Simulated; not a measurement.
# V_Ti–H₂ in TiO₂ by r²SCAN and HSE06

A Ti vacancy with two hydrogen atoms (V_Ti–H₂) in TiO₂ (I4₁/amd), in a supercell of 96 atoms, run with r²SCAN and with HSE06, the first with 2 × 2 × 2 k-points, the second with the zone centre alone. Chemical potentials are those of the pure elements in each functional. For Ti that is the Ti-rich limit. Other conditions shift all charge states alike, by an amount that depends on the compounds of H too. Each panel has its own valence edge at zero. The table lists the levels that lie inside the gap in both.

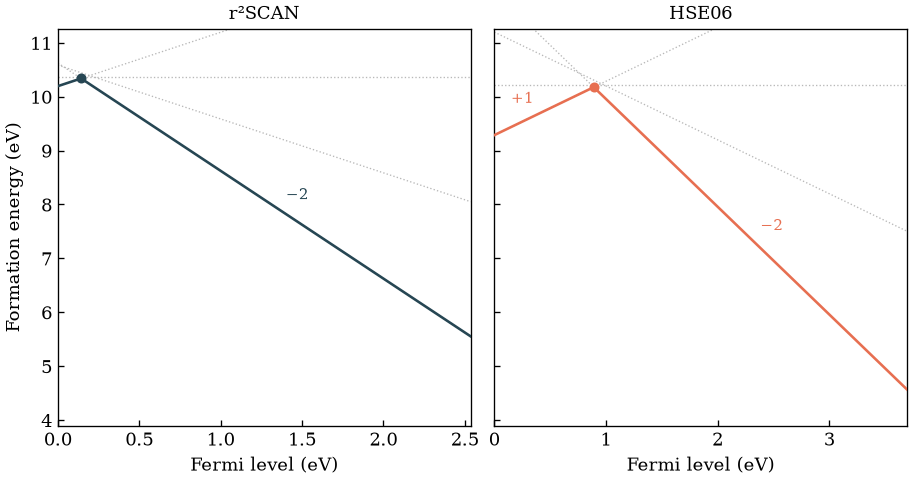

| level above the valence edge (eV) | r²SCAN | HSE06 |
| --- | --- | --- |
| ε(+1/−2) | 0.14 | 0.89 |
| gap | 2.54 | 3.70 |

The gap opens from 2.54 eV in r²SCAN to 3.70 eV in HSE06. Through the gap the lowest state goes +1 → −2 in both. ε(+1/−2) moves up by 0.75 eV, counted from each one's valence edge. The k-points differ too, so differences of a tenth of an eV needn't come from the functional. Charge states from +1 to −2 were run. Levels within about 0.2 eV of a band edge can't be told from shallow ones in a cell of 96 atoms. Dotted lines continue the other charge states.

Values given without a source come from calculations.

Measured cost of this study's runs, whether or not they are used above, on shared hosts:

| run | level | formula | atoms | charge | k-mesh | cutoff | hardware | runs | wall time |
| --- | --- | --- | --- | --- | --- | --- | --- | --- | --- |
| cell relaxation | r2SCAN | TiO2 | 6 | 0 | 10×10×10 | 500 eV | 1 × NVIDIA GB200 with 32 threads of Arm Neoverse V2 | 1 | 3.2 s |
| relaxation of atoms | r2SCAN | TiO2; Ti31H2O64 | 24 to 97 | -2 to 0 | 1×1×1 to 2×2×1 | 500 eV | 1 × NVIDIA GB200 with 32 threads of Arm Neoverse V2 | 5 | 2.1 to 16 s each |
| SCF | r2SCAN | TiO2 | 6 to 96 | 0 | 1×1×1 to 10×10×10 | 500 eV | 1 × NVIDIA GB200 with 32 threads of Arm Neoverse V2 | 2 | 1.7 to 1.8 s each |
| relaxation of atoms | r2SCAN, spin-polarised | Ti31H2O64 | 97 | -2 to +1 | 1×1×1 | 500 eV | 1 × NVIDIA GB200 with 32 threads of Arm Neoverse V2 | 4 | 17 to 20 s each |
| SCF, from a saved state | r2SCAN | Ti31H2O64 | 97 | -2 to 0 | 2×2×2 | 500 eV | 1 × NVIDIA GB200 with 32 threads of Arm Neoverse V2 | 2 | 4.8 to 5 s each |
| SCF and fields at the nuclei, from a saved state | r2SCAN, spin-polarised | Ti31H2O64 | 97 | -2 to +1 | 2×2×2 | 500 eV | 1 × NVIDIA GB200 with 32 threads of Arm Neoverse V2 | 4 | 11 to 12 s each |
| SCF and bands | r2SCAN | TiO2 | 24 | 0 | 4×4×2 | 500 eV | 1 × NVIDIA GB200 with 32 threads of Arm Neoverse V2 | 1 | 3.5 s |
| place-levels (post-processing) | r2SCAN | Ti31H2O64 | 97 | 0 | – | – | 32 threads of Arm Neoverse V2 | 1 | 0.41 s |
| relaxation of atoms | HSE06 | Ti31H2O64; TiO2 | 24 to 97 | -2 to 0 | 1×1×1 to 2×2×1 | 420 eV | 1 × NVIDIA GB200 with 32 threads of Arm Neoverse V2 | 3 | 6.1 to 33 s each |
| relaxation of atoms | HSE06, spin-polarised | Ti31H2O64 | 97 | -2 to +1 | 1×1×1 | 420 eV | 1 × NVIDIA GB200 with 32 threads of Arm Neoverse V2 | 4 | 34 to 42 s each |
| SCF, from a saved state | HSE06 | Ti31H2O64 | 97 | -2 to 0 | 1×1×1 | 420 eV | 1 × NVIDIA GB200 with 32 threads of Arm Neoverse V2 | 2 | 6.8 to 7 s each |
| SCF and fields at the nuclei, from a saved state | HSE06, spin-polarised | Ti31H2O64 | 97 | -2 to +1 | 1×1×1 | 420 eV | 1 × NVIDIA GB200 with 32 threads of Arm Neoverse V2 | 4 | 17 to 18 s each |
| SCF and bands | HSE06 | TiO2 | 24 | 0 | 2×2×1 | 420 eV | 1 × NVIDIA GB200 with 32 threads of Arm Neoverse V2 | 1 | 1.8 min |
| place-levels (post-processing) | HSE06 | Ti31H2O64 | 97 | 0 | – | – | 32 threads of Arm Neoverse V2 | 1 | 0.4 s |

Each time is that of one step. Some steps read the files of earlier runs, which need not all be listed here.
